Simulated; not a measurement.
TiAl

The calculation's input:

```
crystal:
  lattice:
    - [2.7915947484, 0.0, 0.0]
    - [0.0, 2.7915947484, 0.0]
    - [0.0, 0.0, 4.3713582166]
  atoms:
    - { symbol: Ti, position: [0.0, 0.0, 0.0] }
    - { symbol: Al, position: [0.5, 0.5, 0.5] }
basis:
  ecutwfc: 520.0
kpoints:
  mp_grid: { grid: [18, 18, 12] }
hamiltonian:
  xc: pbesol
  pseudopotentials: { kind: paw, paw: { folder: soft_1 } }
scf:
  occupations: { method: gaussian, width: 0.15 }
output:
  forces: true
  stress: true
  eigenvalues: true
  write_density: true
  write_potential: true
  elf: true
  volumetric_format: npy
```

Command:

```sh
dft run input.yaml --threads 1 --pin off --max-ram 2048MiB --backend cpu --events-out ev --progress --plain --runs-dir out
```

Below, planes, directions and counts refer to the conventional cell (a = 2.79 Å, b = 2.79 Å, c = 4.37 Å, α = 90.00°, β = 90.00°, γ = 90.00°).

Space group P4/mmm; computed pressure about −8 GPa in this cell; computed without spin polarisation; PAW files of the earlier set (soft_1).

The calculation used DFT PBEsol, scalar-relativistic, plane waves, PAW.

The density is the valence pseudo-density of a PAW calculation; it isn't the true density close to the nuclei.

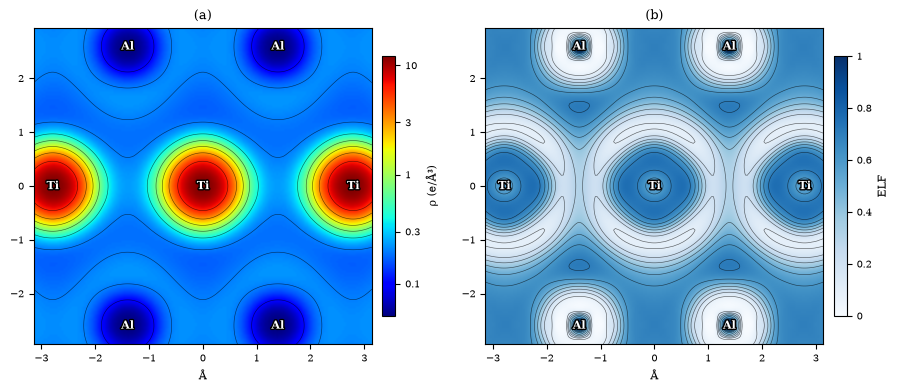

Figure 1. (a) valence electron density; (b) electron localisation function on the (101) plane of the conventional cell.

Question: Read the bonding off the picture.

Answer: The plane passes through Ti and Al nuclei.
Ti–Ti (2.79 Å): the density is about 0.24 e/Å³ at the midpoint; the ELF is about 0.30 at the midpoint.
Al–Al (2.79 Å): ρ at the midpoint is about 0.22 e/Å³; the ELF peaks at about 0.70 between the atoms.
Ti–Al (2.95 Å): ρ at the midpoint is about 0.18 e/Å³; the ELF is about 0.40 at the midpoint.
Between the atoms the lowest density in this plane is 0.17 e/Å³.
The features right at Ti lie inside the PAW spheres, where the map follows smoothed inner orbitals and isn't to be read closely.

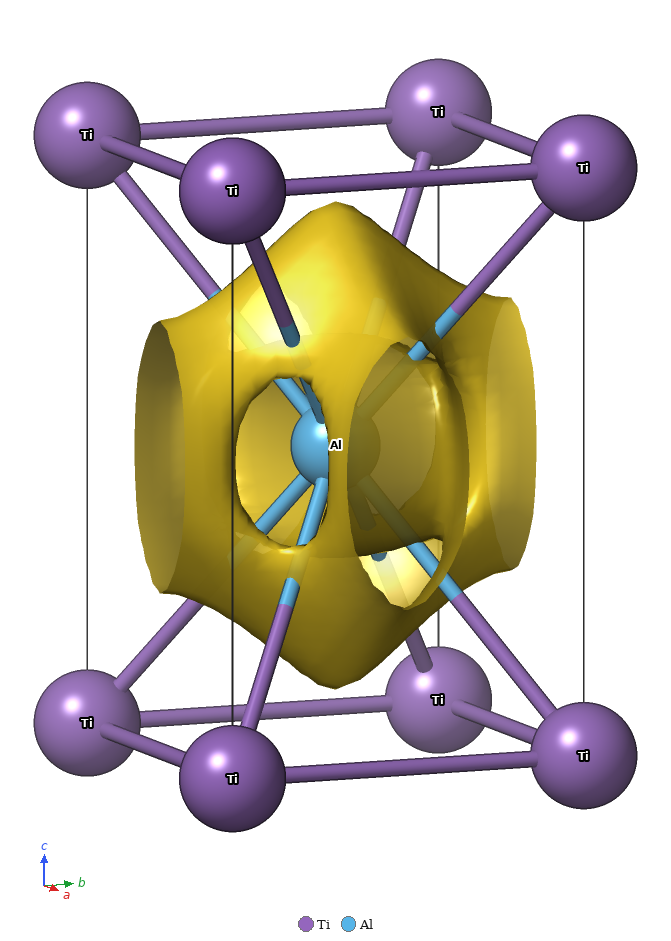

Figure 2. Isosurface of the electron localisation function at 0.6 (yellow), seen slightly off an axis. Core shells and regions of very low density are left out. Sticks mark near contacts.

Question: Identify the bonds, lone pairs and shells in this picture.

Answer: At this value the surface marks out sheets that run through the cell in two directions, counted in one cell of 2 atoms. Regions shared between cells count once.

Question: Does the calculation give a band gap?

Answer: It is metallic or semimetallic at this level of theory: no gap opens.

The PBEsol single point behind this (2 atoms in its input) needed 27 s of wall time on one thread of Arm Neoverse N1, with a peak memory of 0.45 GiB. The host was shared, and the program was a development build.
